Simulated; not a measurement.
# SiNH4 (doublet): SPW92, PBE, r2SCAN, PBE0, B3LYP, CAM-B3LYP over vertical spin and charge gaps and displaced geometries, cc-pVDZ, part 2 of 3

Gaussian basis; cc-pVDZ, all electrons in the functionals.

## (16) PBE0, charge 0, doublet

The input, in.yaml:

```yaml
crystal:
  periodic: [false, false, false]
  atoms:
    - {symbol: Si, position_ang: [-0.090650, 0.000000, 0.595316]}
    - {symbol: N, position_ang: [0.112778, 0.000000, -1.117785]}
    - {symbol: H, position_ang: [0.579153, -1.226824, 1.121000]}
    - {symbol: H, position_ang: [0.579153, 1.226824, 1.121000]}
    - {symbol: H, position_ang: [-0.099805, -0.830073, -1.648445]}
    - {symbol: H, position_ang: [-0.099805, 0.830073, -1.648445]}
basis:
  gaussian: {orbitals: cc-pVDZ}
magnetization: {spin_polarized: true, initial_magnetization: 1}
hamiltonian: {xc: {name: PBE0}}
output: {orbitals: {seedname: orbitals}}
```

Command:

```console
$ dft run in.yaml --threads 1 --pin off --events-out ev --progress --plain --max-ram 2393MiB
```

Output, shortened:

```text
Functional definition: PBE0
  name "PBE0"
  cite "Adamo & Barone, J. Chem. Phys. 110, 6158 (1999) doi:10.1063/1.478522"
  cite "Perdew, Burke & Ernzerhof, Phys. Rev. Lett. 77, 3865 (1996) doi:10.1103/PhysRevLett.77.3865"
  parent pbe
[...]
493 factors; integrals over basis functions are off by at most 9.5e-4 eV
[...]
mean field -9426.62748622 eV, -346.4221705209 hartree, gradient 1.5e-5 eV, S^2 0.752516; 0 other end points of the search recorded, 0 dependent functions left out
reference -9426.62750972 eV, -346.4221713846 hartree; 13, 12 occupied and 39, 40 virtual orbitals, 493 factors
Total energy: -9426.62750972 eV, -346.4221713846 hartree
```

Wall time 1.7 s (1 thread of Arm Neoverse V1, shared host).

From the report: ⟨S²⟩ of the determinant 0.753 (pure doublet: 0.75).

Orbitals, density, ELF and potential are computed afterwards from the orbital file.

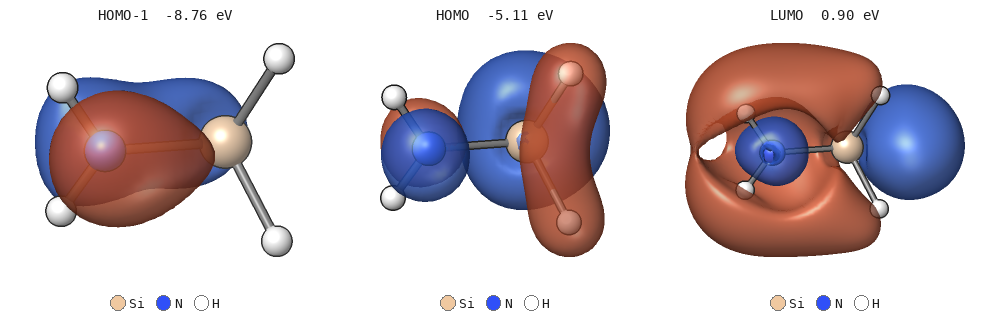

PBE0/cc-pVDZ orbitals (alpha spin) near the gap, drawn at the value that encloses 70 % of each; the two colours are the two signs.

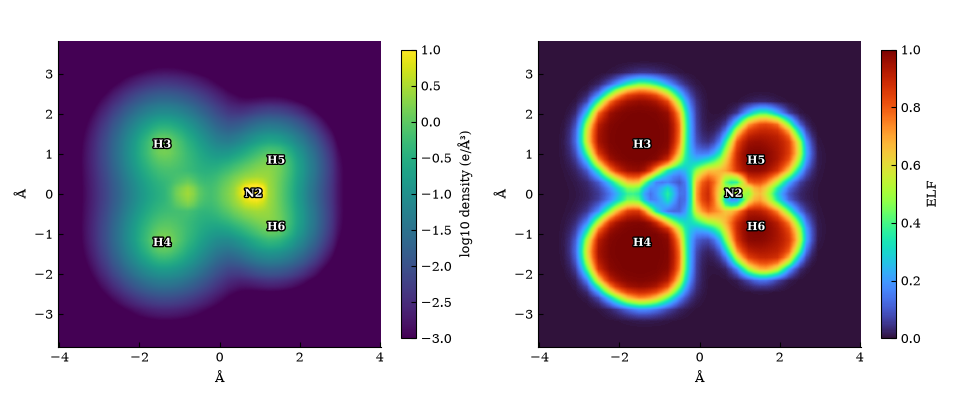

Density (left) and ELF (right) in a plane through or near 5 of the atoms.

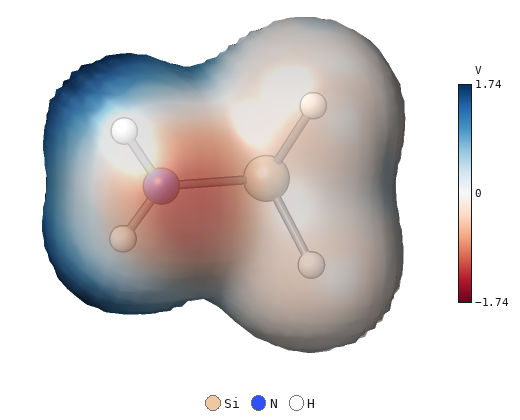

The potential that a unit positive charge feels on the 0.002 e/bohr³ surface, from -1.04 V near N2 to 1.74 V near H5.

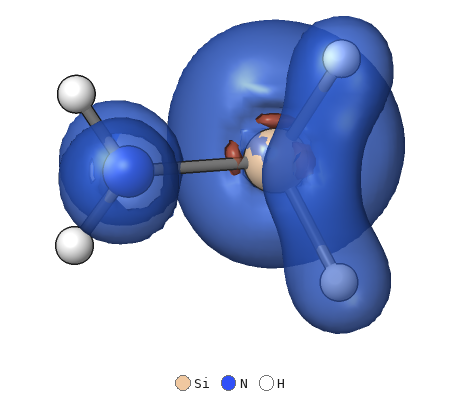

Spin density at ±0.02 e/Å³ (alpha excess blue, beta excess red).

## (17) PBE0, charge 0, quartet

in.yaml: that of step 16 with these lines changed.

```diff
@@ -11,3 +11,3 @@
   gaussian: {orbitals: cc-pVDZ}
-magnetization: {spin_polarized: true, initial_magnetization: 1}
+magnetization: {spin_polarized: true, initial_magnetization: 3}
 hamiltonian: {xc: {name: PBE0}}
```

Same command.

Output, shortened:

```text
Functional definition: PBE0
  name "PBE0"
  cite "Adamo & Barone, J. Chem. Phys. 110, 6158 (1999) doi:10.1063/1.478522"
  cite "Perdew, Burke & Ernzerhof, Phys. Rev. Lett. 77, 3865 (1996) doi:10.1103/PhysRevLett.77.3865"
  parent pbe
[...]
493 factors; integrals over basis functions are off by at most 9.5e-4 eV
[...]
mean field -9419.99359564 eV, -346.1783795387 hartree, gradient 6.8e-6 eV, S^2 3.755154; 4 other end points of the search recorded, 0 dependent functions left out
reference -9419.99362294 eV, -346.1783805420 hartree; 14, 11 occupied and 38, 41 virtual orbitals, 493 factors
Total energy: -9419.99362294 eV, -346.1783805420 hartree
```

Wall time 4.2 s (1 thread of Arm Neoverse V1, shared host).

From the report: ⟨S²⟩ of the determinant 3.755 (pure quartet: 3.75).

From charge 0, doublet: +6.634 eV.

## (18) PBE0, charge 1, singlet

in.yaml: that of step 17 with these lines changed.

```diff
@@ -11,4 +11,5 @@
   gaussian: {orbitals: cc-pVDZ}
-magnetization: {spin_polarized: true, initial_magnetization: 3}
+total_charge: 1
+magnetization: {spin_polarized: true, initial_magnetization: 0}
 hamiltonian: {xc: {name: PBE0}}
-output: {orbitals: {seedname: orbitals}}
+output: {forces: true, orbitals: {seedname: orbitals}}
```

Launched as before.

Output, shortened:

```text
Functional definition: PBE0
  name "PBE0"
  cite "Adamo & Barone, J. Chem. Phys. 110, 6158 (1999) doi:10.1063/1.478522"
  cite "Perdew, Burke & Ernzerhof, Phys. Rev. Lett. 77, 3865 (1996) doi:10.1103/PhysRevLett.77.3865"
  parent pbe
[...]
493 factors; integrals over basis functions are off by at most 9.5e-4 eV
[...]
Atom 2 at     0.579153    -1.226824     1.121000 Å, force    -0.943166    -0.362187     0.226832 eV/Å
Atom 3 at     0.579153     1.226824     1.121000 Å, force    -0.943166     0.362187     0.226832 eV/Å
Atom 4 at    -0.099805    -0.830073    -1.648445 Å, force     0.019382    -0.638194    -0.471723 eV/Å
Atom 5 at    -0.099805     0.830073    -1.648445 Å, force     0.019382     0.638194    -0.471723 eV/Å
Dipole moment:    -0.296869     0.000000     0.034322 e Å
```

It took 2.2 s on 1 thread of Arm Neoverse V1, shared host.

From the report: ⟨S²⟩ of the determinant 0.000 (pure singlet: 0.00).

From charge 0, doublet: +7.527 eV.

## (19) PBE0, charge 1, triplet

in.yaml: that of step 18 with these lines changed.

```diff
@@ -12,3 +12,3 @@
 total_charge: 1
-magnetization: {spin_polarized: true, initial_magnetization: 0}
+magnetization: {spin_polarized: true, initial_magnetization: 2}
 hamiltonian: {xc: {name: PBE0}}
```

Launched as before.

Output:

```text
Functional definition: PBE0
  name "PBE0"
  cite "Adamo & Barone, J. Chem. Phys. 110, 6158 (1999) doi:10.1063/1.478522"
  cite "Perdew, Burke & Ernzerhof, Phys. Rev. Lett. 77, 3865 (1996) doi:10.1103/PhysRevLett.77.3865"
  parent pbe
  parameter a = 0.25
  parameter kappa = 0.804
  parameter beta = 0.06672455060314922
  exchange = (1 - a)*pbe_x(kappa = kappa, mu = beta*pi^2/3) + a*exact_x
  correlation = pbe_c(beta = beta)
493 factors; integrals over basis functions are off by at most 9.5e-4 eV
mean field evaluation 1: about -9400.2141 eV, gradient 5.8e1 eV
mean field evaluation 2: about -9349.7065 eV, gradient 9.5e1 eV
mean field evaluation 4: about -9413.2943 eV, gradient 2.1e1 eV
mean field evaluation 8: about -9416.0706 eV, gradient 2.2e-1 eV
mean field evaluation 16: about -9416.1853 eV, gradient 5.5e-4 eV
mean field evaluation 32: about -9414.8126 eV, gradient 5.9e-6 eV
mean field -9416.18528790 eV, -346.0384268105 hartree, gradient 1.4e-5 eV, S^2 2.004874; 3 other end points of the search recorded, 0 dependent functions left out
the calculation of the forces begins
reference -9416.18531055 eV, -346.0384276432 hartree; 13, 11 occupied and 39, 41 virtual orbitals, 493 factors
Total energy: -9416.18531055 eV, -346.0384276432 hartree
Atom 0 at    -0.090650     0.000000     0.595316 Å, force    -0.244289    -0.000000     5.817012 eV/Å
Atom 1 at     0.112778     0.000000    -1.117785 Å, force    -0.180526     0.000000    -3.520713 eV/Å
Atom 2 at     0.579153    -1.226824     1.121000 Å, force    -0.080464    -0.088553    -0.290453 eV/Å
Atom 3 at     0.579153     1.226824     1.121000 Å, force    -0.080464     0.088553    -0.290453 eV/Å
Atom 4 at    -0.099805    -0.830073    -1.648445 Å, force     0.292871    -0.993189    -0.857697 eV/Å
Atom 5 at    -0.099805     0.830073    -1.648445 Å, force     0.292871     0.993189    -0.857697 eV/Å
Dipole moment:    -0.044627    -0.000000    -0.784892 e Å
```

Wall time 3.8 s (1 thread of Arm Neoverse V1, shared host).

From the report: ⟨S²⟩ of the determinant 2.005 (pure triplet: 2.00).

From charge 0, doublet: +10.442 eV.

## (20) PBE0, displaced geometry v1

The input, in.yaml:

```yaml
crystal:
  periodic: [false, false, false]
  atoms:
    - {symbol: Si, position_ang: [-0.087319, 0.004824, 0.602887]}
    - {symbol: N, position_ang: [0.115276, -0.011318, -1.121367]}
    - {symbol: H, position_ang: [0.629615, -1.178832, 1.074804]}
    - {symbol: H, position_ang: [0.526838, 1.212002, 1.104607]}
    - {symbol: H, position_ang: [-0.194504, -0.828716, -1.716328]}
    - {symbol: H, position_ang: [-0.130794, 0.818411, -1.679143]}
basis:
  gaussian: {orbitals: cc-pVDZ}
magnetization: {spin_polarized: true, initial_magnetization: 1}
hamiltonian: {xc: {name: PBE0}}
output: {forces: true, orbitals: {seedname: orbitals}}
```

Launched as before.

Output:

```text
Functional definition: PBE0
  name "PBE0"
  cite "Adamo & Barone, J. Chem. Phys. 110, 6158 (1999) doi:10.1063/1.478522"
  cite "Perdew, Burke & Ernzerhof, Phys. Rev. Lett. 77, 3865 (1996) doi:10.1103/PhysRevLett.77.3865"
  parent pbe
  parameter a = 0.25
  parameter kappa = 0.804
  parameter beta = 0.06672455060314922
  exchange = (1 - a)*pbe_x(kappa = kappa, mu = beta*pi^2/3) + a*exact_x
  correlation = pbe_c(beta = beta)
492 factors; integrals over basis functions are off by at most 1.3e-3 eV
mean field evaluation 1: about -9421.9774 eV, gradient 3.3e1 eV
mean field evaluation 2: about -9412.7272 eV, gradient 5.3e1 eV
mean field evaluation 4: about -9426.4152 eV, gradient 9.6e-1 eV
mean field evaluation 8: about -9426.5274 eV, gradient 4.1e-2 eV
mean field evaluation 16: about -9426.5274 eV, gradient 4.4e-5 eV
mean field -9426.52744939 eV, -346.4184942352 hartree, gradient 1.3e-5 eV, S^2 0.752594; 0 other end points of the search recorded, 0 dependent functions left out
the calculation of the forces begins
reference -9426.52747345 eV, -346.4184951194 hartree; 13, 12 occupied and 39, 40 virtual orbitals, 492 factors
Total energy: -9426.52747345 eV, -346.4184951194 hartree
Atom 0 at    -0.087319     0.004824     0.602887 Å, force    -0.987133    -0.529048    -0.321694 eV/Å
Atom 1 at     0.115276    -0.011318    -1.121367 Å, force    -0.548280    -0.588972    -2.156810 eV/Å
Atom 2 at     0.629615    -1.178832     1.074804 Å, force     0.365359    -0.653698     0.387128 eV/Å
Atom 3 at     0.526838     1.212002     1.104607 Å, force     0.531654     0.999360     0.361244 eV/Å
Atom 4 at    -0.194504    -0.828716    -1.716328 Å, force     0.491395     1.004709     1.221368 eV/Å
Atom 5 at    -0.130794     0.818411    -1.679143 Å, force     0.147004    -0.232351     0.508764 eV/Å
Dipole moment:    -0.141107     0.019854    -0.314444 e Å
```

Wall time 2 s (1 thread of Arm Neoverse V1, shared host).

From the report: ⟨S²⟩ of the determinant 0.753 (pure doublet: 0.75).

From charge 0, doublet: +0.100 eV.

The fields below are evaluated on a grid from the run's orbitals.

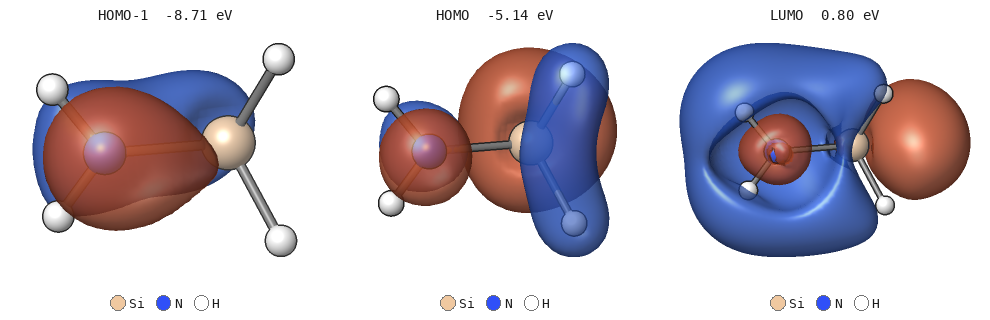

PBE0/cc-pVDZ orbitals (alpha spin) near the gap, drawn at the value that encloses 70 % of each; the two colours are the two signs.

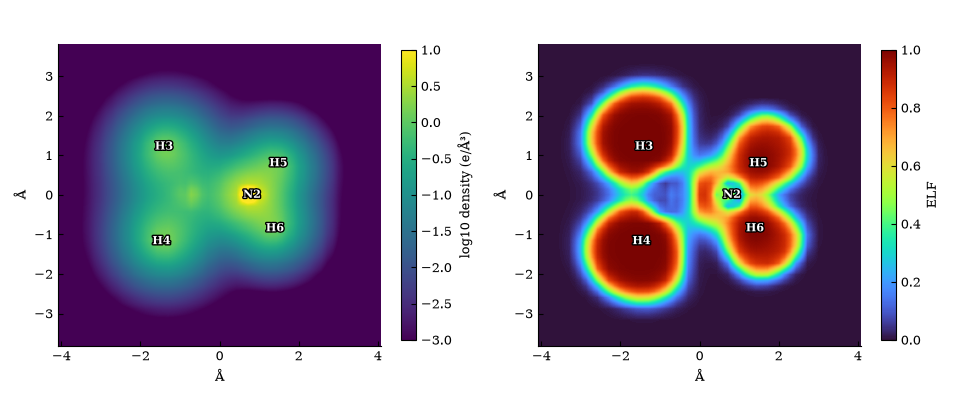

Density (left) and ELF (right) in a plane through or near 5 of the atoms.

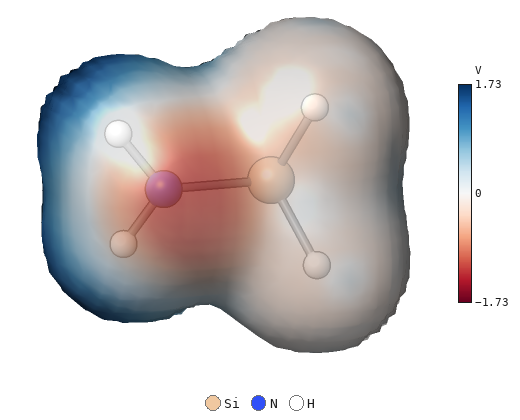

Electrostatic potential on the surface of density 0.002 e/bohr³; red is low, blue high. It runs from -1.09 V near N2 to 1.73 V near H5.

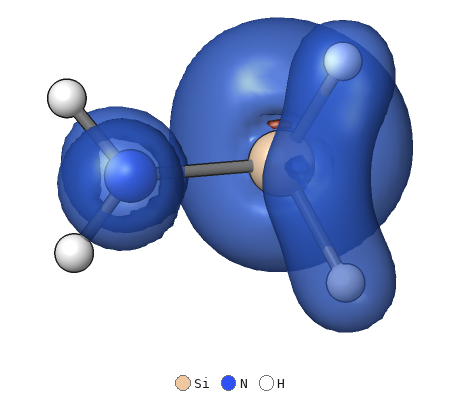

Spin density at ±0.02 e/Å³ (alpha excess blue, beta excess red).

## (21) PBE0, displaced geometry v2

The input, in.yaml:

```yaml
crystal:
  periodic: [false, false, false]
  atoms:
    - {symbol: Si, position_ang: [-0.036730, 0.003576, 0.594385]}
    - {symbol: N, position_ang: [0.001824, 0.011950, -1.107122]}
    - {symbol: H, position_ang: [0.544819, -1.247298, 1.123482]}
    - {symbol: H, position_ang: [0.627928, 1.151082, 1.141696]}
    - {symbol: H, position_ang: [-0.154089, -0.924950, -1.730632]}
    - {symbol: H, position_ang: [-0.020559, 0.755460, -1.711666]}
basis:
  gaussian: {orbitals: cc-pVDZ}
magnetization: {spin_polarized: true, initial_magnetization: 1}
hamiltonian: {xc: {name: PBE0}}
output: {orbitals: {seedname: orbitals}}
```

The command is unchanged.

Output, shortened:

```text
Functional definition: PBE0
  name "PBE0"
  cite "Adamo & Barone, J. Chem. Phys. 110, 6158 (1999) doi:10.1063/1.478522"
  cite "Perdew, Burke & Ernzerhof, Phys. Rev. Lett. 77, 3865 (1996) doi:10.1103/PhysRevLett.77.3865"
  parent pbe
[...]
492 factors; integrals over basis functions are off by at most 1.2e-3 eV
[...]
mean field -9426.14062413 eV, -346.4042786693 hartree, gradient 6.2e-5 eV, S^2 0.752476; 0 other end points of the search recorded, 0 dependent functions left out
reference -9426.14064778 eV, -346.4042795383 hartree; 13, 12 occupied and 39, 40 virtual orbitals, 492 factors
Total energy: -9426.14064778 eV, -346.4042795383 hartree
```

It took 1.8 s on 1 thread of Arm Neoverse V1, shared host.

From the report: ⟨S²⟩ of the determinant 0.752 (pure doublet: 0.75).

From charge 0, doublet: +0.487 eV.

## (22) B3LYP, charge 0, doublet

The input, in.yaml:

```yaml
crystal:
  periodic: [false, false, false]
  atoms:
    - {symbol: Si, position_ang: [-0.090650, 0.000000, 0.595316]}
    - {symbol: N, position_ang: [0.112778, 0.000000, -1.117785]}
    - {symbol: H, position_ang: [0.579153, -1.226824, 1.121000]}
    - {symbol: H, position_ang: [0.579153, 1.226824, 1.121000]}
    - {symbol: H, position_ang: [-0.099805, -0.830073, -1.648445]}
    - {symbol: H, position_ang: [-0.099805, 0.830073, -1.648445]}
basis:
  gaussian: {orbitals: cc-pVDZ}
magnetization: {spin_polarized: true, initial_magnetization: 1}
hamiltonian: {xc: {name: B3LYP}}
```

Same command.

Output, shortened:

```text
Functional definition: B3LYP
  name "B3LYP"
  cite "Stephens, Devlin, Chabalowski & Frisch, J. Phys. Chem. 98, 11623 (1994) doi:10.1021/j100096a001"
  cite "Becke, Phys. Rev. A 38, 3098 (1988) doi:10.1103/PhysRevA.38.3098"
  cite "Lee, Yang & Parr, Phys. Rev. B 37, 785 (1988) doi:10.1103/PhysRevB.37.785"
  cite "Vosko, Wilk & Nusair, Can. J. Phys. 58, 1200 (1980) doi:10.1139/p80-159"
[...]
493 factors; integrals over basis functions are off by at most 9.5e-4 eV
[...]
mean field -9432.36375466 eV, -346.6329744978 hartree, gradient 3.0e-5 eV, S^2 0.752218; 0 other end points of the search recorded, 0 dependent functions left out
reference -9432.36396963 eV, -346.6329823981 hartree; 13, 12 occupied and 39, 40 virtual orbitals, 493 factors
Total energy: -9432.36396963 eV, -346.6329823981 hartree
```

Run time: 1.7 s. Hardware: 1 thread of Arm Neoverse V1, shared host.

From the report: ⟨S²⟩ of the determinant 0.752 (pure doublet: 0.75).

## (23) B3LYP, charge 0, quartet

in.yaml: that of step 22 with these lines changed.

```diff
@@ -11,3 +11,3 @@
   gaussian: {orbitals: cc-pVDZ}
-magnetization: {spin_polarized: true, initial_magnetization: 1}
+magnetization: {spin_polarized: true, initial_magnetization: 3}
 hamiltonian: {xc: {name: B3LYP}}
```

Launched as before.

Output, shortened:

```text
Functional definition: B3LYP
  name "B3LYP"
  cite "Stephens, Devlin, Chabalowski & Frisch, J. Phys. Chem. 98, 11623 (1994) doi:10.1021/j100096a001"
  cite "Becke, Phys. Rev. A 38, 3098 (1988) doi:10.1103/PhysRevA.38.3098"
  cite "Lee, Yang & Parr, Phys. Rev. B 37, 785 (1988) doi:10.1103/PhysRevB.37.785"
  cite "Vosko, Wilk & Nusair, Can. J. Phys. 58, 1200 (1980) doi:10.1139/p80-159"
[...]
493 factors; integrals over basis functions are off by at most 9.5e-4 eV
[...]
mean field -9425.64374547 eV, -346.3860187151 hartree, gradient 1.1e-5 eV, S^2 3.753488; 3 other end points of the search recorded, 0 dependent functions left out
reference -9425.64397028 eV, -346.3860269767 hartree; 14, 11 occupied and 38, 41 virtual orbitals, 493 factors
Total energy: -9425.64397028 eV, -346.3860269767 hartree
```

Run time: 4 s. Hardware: 1 thread of Arm Neoverse V1, shared host.

From the report: ⟨S²⟩ of the determinant 3.753 (pure quartet: 3.75).

From charge 0, doublet: +6.720 eV.

## (24) B3LYP, charge 1, singlet

in.yaml: that of step 23 with these lines changed.

```diff
@@ -11,3 +11,4 @@
   gaussian: {orbitals: cc-pVDZ}
-magnetization: {spin_polarized: true, initial_magnetization: 3}
+total_charge: 1
+magnetization: {spin_polarized: true, initial_magnetization: 0}
 hamiltonian: {xc: {name: B3LYP}}
```

Same command.

Output, shortened:

```text
Functional definition: B3LYP
  name "B3LYP"
  cite "Stephens, Devlin, Chabalowski & Frisch, J. Phys. Chem. 98, 11623 (1994) doi:10.1021/j100096a001"
  cite "Becke, Phys. Rev. A 38, 3098 (1988) doi:10.1103/PhysRevA.38.3098"
  cite "Lee, Yang & Parr, Phys. Rev. B 37, 785 (1988) doi:10.1103/PhysRevB.37.785"
  cite "Vosko, Wilk & Nusair, Can. J. Phys. 58, 1200 (1980) doi:10.1139/p80-159"
[...]
493 factors; integrals over basis functions are off by at most 9.5e-4 eV
[...]
mean field -9424.89531968 eV, -346.3585145748 hartree, gradient 2.7e-5 eV, S^2 0.000000; 1 other end points of the search recorded, 0 dependent functions left out
reference -9424.89550356 eV, -346.3585213320 hartree; 12, 12 occupied and 40, 40 virtual orbitals, 493 factors
Total energy: -9424.89550356 eV, -346.3585213320 hartree
```

Run time: 1.9 s. Hardware: 1 thread of Arm Neoverse V1, shared host.

From the report: ⟨S²⟩ of the determinant 0.000 (pure singlet: 0.00).

From charge 0, doublet: +7.468 eV.

## (25) B3LYP, charge 1, triplet

in.yaml: that of step 24 with these lines changed.

```diff
@@ -12,3 +12,3 @@
 total_charge: 1
-magnetization: {spin_polarized: true, initial_magnetization: 0}
+magnetization: {spin_polarized: true, initial_magnetization: 2}
 hamiltonian: {xc: {name: B3LYP}}
```

Launched as before.

Output, shortened:

```text
Functional definition: B3LYP
  name "B3LYP"
  cite "Stephens, Devlin, Chabalowski & Frisch, J. Phys. Chem. 98, 11623 (1994) doi:10.1021/j100096a001"
  cite "Becke, Phys. Rev. A 38, 3098 (1988) doi:10.1103/PhysRevA.38.3098"
  cite "Lee, Yang & Parr, Phys. Rev. B 37, 785 (1988) doi:10.1103/PhysRevB.37.785"
  cite "Vosko, Wilk & Nusair, Can. J. Phys. 58, 1200 (1980) doi:10.1139/p80-159"
[...]
493 factors; integrals over basis functions are off by at most 9.5e-4 eV
[...]
mean field -9421.81600986 eV, -346.2453520262 hartree, gradient 1.3e-5 eV, S^2 2.003930; 4 other end points of the search recorded, 0 dependent functions left out
reference -9421.81620572 eV, -346.2453592239 hartree; 13, 11 occupied and 39, 41 virtual orbitals, 493 factors
Total energy: -9421.81620572 eV, -346.2453592239 hartree
```

It took 4.2 s on 1 thread of Arm Neoverse V1, shared host.

From the report: ⟨S²⟩ of the determinant 2.004 (pure triplet: 2.00).

From charge 0, doublet: +10.548 eV.

## (26) B3LYP, displaced geometry v1

The input, in.yaml:

```yaml
crystal:
  periodic: [false, false, false]
  atoms:
    - {symbol: Si, position_ang: [-0.087319, 0.004824, 0.602887]}
    - {symbol: N, position_ang: [0.115276, -0.011318, -1.121367]}
    - {symbol: H, position_ang: [0.629615, -1.178832, 1.074804]}
    - {symbol: H, position_ang: [0.526838, 1.212002, 1.104607]}
    - {symbol: H, position_ang: [-0.194504, -0.828716, -1.716328]}
    - {symbol: H, position_ang: [-0.130794, 0.818411, -1.679143]}
basis:
  gaussian: {orbitals: cc-pVDZ}
magnetization: {spin_polarized: true, initial_magnetization: 1}
hamiltonian: {xc: {name: B3LYP}}
```

Same command.

Output, shortened:

```text
Functional definition: B3LYP
  name "B3LYP"
  cite "Stephens, Devlin, Chabalowski & Frisch, J. Phys. Chem. 98, 11623 (1994) doi:10.1021/j100096a001"
  cite "Becke, Phys. Rev. A 38, 3098 (1988) doi:10.1103/PhysRevA.38.3098"
  cite "Lee, Yang & Parr, Phys. Rev. B 37, 785 (1988) doi:10.1103/PhysRevB.37.785"
  cite "Vosko, Wilk & Nusair, Can. J. Phys. 58, 1200 (1980) doi:10.1139/p80-159"
[...]
492 factors; integrals over basis functions are off by at most 1.3e-3 eV
[...]
mean field -9432.27579683 eV, -346.6297421072 hartree, gradient 3.5e-5 eV, S^2 0.752283; 0 other end points of the search recorded, 0 dependent functions left out
reference -9432.27601331 eV, -346.6297500628 hartree; 13, 12 occupied and 39, 40 virtual orbitals, 492 factors
Total energy: -9432.27601331 eV, -346.6297500628 hartree
```

Run time: 1.7 s. Hardware: 1 thread of Arm Neoverse V1, shared host.

From the report: ⟨S²⟩ of the determinant 0.752 (pure doublet: 0.75).

From charge 0, doublet: +0.088 eV.

## (27) B3LYP, displaced geometry v2

The input, in.yaml:

```yaml
crystal:
  periodic: [false, false, false]
  atoms:
    - {symbol: Si, position_ang: [-0.036730, 0.003576, 0.594385]}
    - {symbol: N, position_ang: [0.001824, 0.011950, -1.107122]}
    - {symbol: H, position_ang: [0.544819, -1.247298, 1.123482]}
    - {symbol: H, position_ang: [0.627928, 1.151082, 1.141696]}
    - {symbol: H, position_ang: [-0.154089, -0.924950, -1.730632]}
    - {symbol: H, position_ang: [-0.020559, 0.755460, -1.711666]}
basis:
  gaussian: {orbitals: cc-pVDZ}
magnetization: {spin_polarized: true, initial_magnetization: 1}
hamiltonian: {xc: {name: B3LYP}}
```

The command is unchanged.

Output, shortened:

```text
Functional definition: B3LYP
  name "B3LYP"
  cite "Stephens, Devlin, Chabalowski & Frisch, J. Phys. Chem. 98, 11623 (1994) doi:10.1021/j100096a001"
  cite "Becke, Phys. Rev. A 38, 3098 (1988) doi:10.1103/PhysRevA.38.3098"
  cite "Lee, Yang & Parr, Phys. Rev. B 37, 785 (1988) doi:10.1103/PhysRevB.37.785"
  cite "Vosko, Wilk & Nusair, Can. J. Phys. 58, 1200 (1980) doi:10.1139/p80-159"
[...]
492 factors; integrals over basis functions are off by at most 1.2e-3 eV
[...]
mean field -9431.89057955 eV, -346.6155856334 hartree, gradient 3.3e-5 eV, S^2 0.752136; 0 other end points of the search recorded, 0 dependent functions left out
reference -9431.89079227 eV, -346.6155934507 hartree; 13, 12 occupied and 39, 40 virtual orbitals, 492 factors
Total energy: -9431.89079227 eV, -346.6155934507 hartree
```

Wall time 1.7 s (1 thread of Arm Neoverse V1, shared host).

From the report: ⟨S²⟩ of the determinant 0.752 (pure doublet: 0.75).

From charge 0, doublet: +0.473 eV.

(Continued in part 3 of 3.)
